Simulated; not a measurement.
# Vibrational modes of RbCaH₃

RbCaH₃ (space group Pm3̄m, No. 221), a = 4.397 Å. The arrows show how the atoms move in three of the vibrations at the zone centre; half a period later all arrows turn round. Modes computed with LDA by linear response (a plane-wave cutoff of 844 eV and 6 × 6 × 6 k-points), at the computed lattice constants.

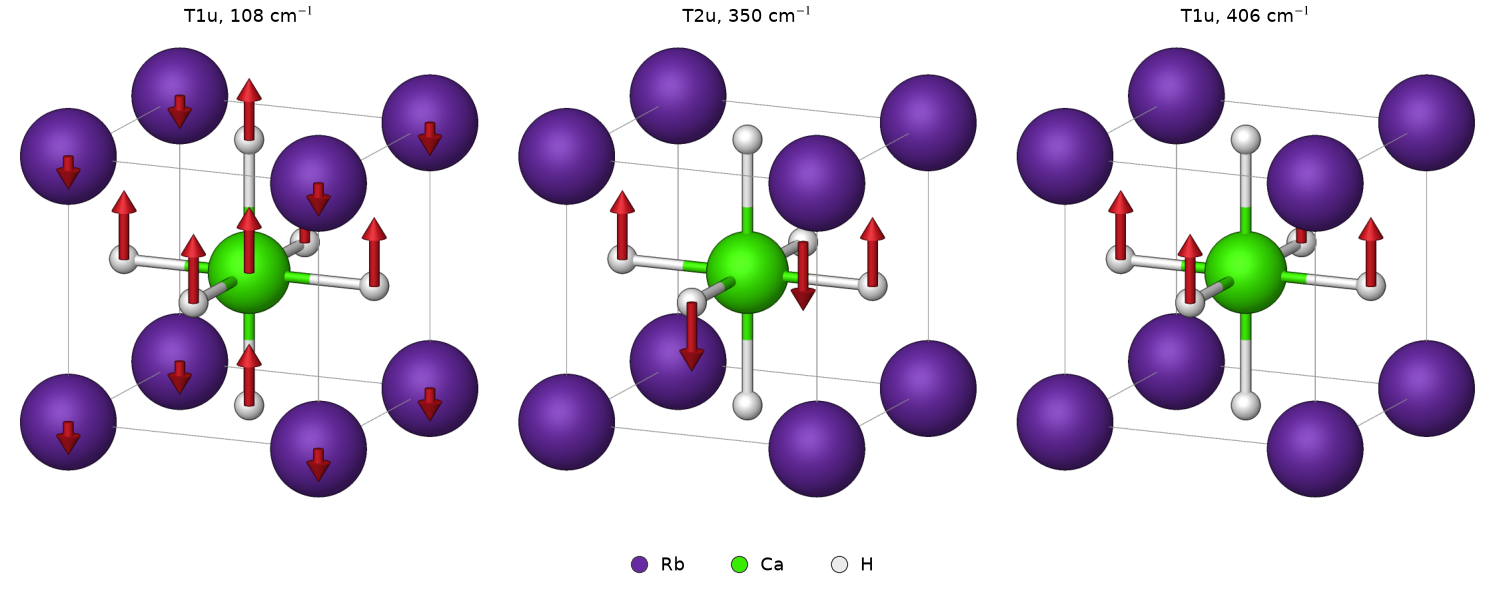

- The T1u mode at 108 cm⁻¹ is threefold, so the motion can also point elsewhere; in it Ca has 62 % of the kinetic energy. It absorbs infrared light.
- The T2u mode at 350 cm⁻¹ is threefold, so the motion can also point elsewhere; in it the Rb atom and the Ca atom stay at rest and the H atoms move.
- The T1u mode at 406 cm⁻¹ is threefold, so the motion can also point elsewhere; in it H has 95 % of the kinetic energy.
- The electric field that a polar vibration sets up near the zone centre splits off a longitudinal mode at a higher frequency, which isn't drawn here.

Run time: 2.3 min on 4 threads of Intel Xeon Platinum 8175M at 2.50GHz (Skylake/Cascade Lake), shared host (DFPT phonons and Raman tensors, LDA, RbCaH3, 5 atoms, k-mesh 6×6×6, cutoff 843.6 eV).
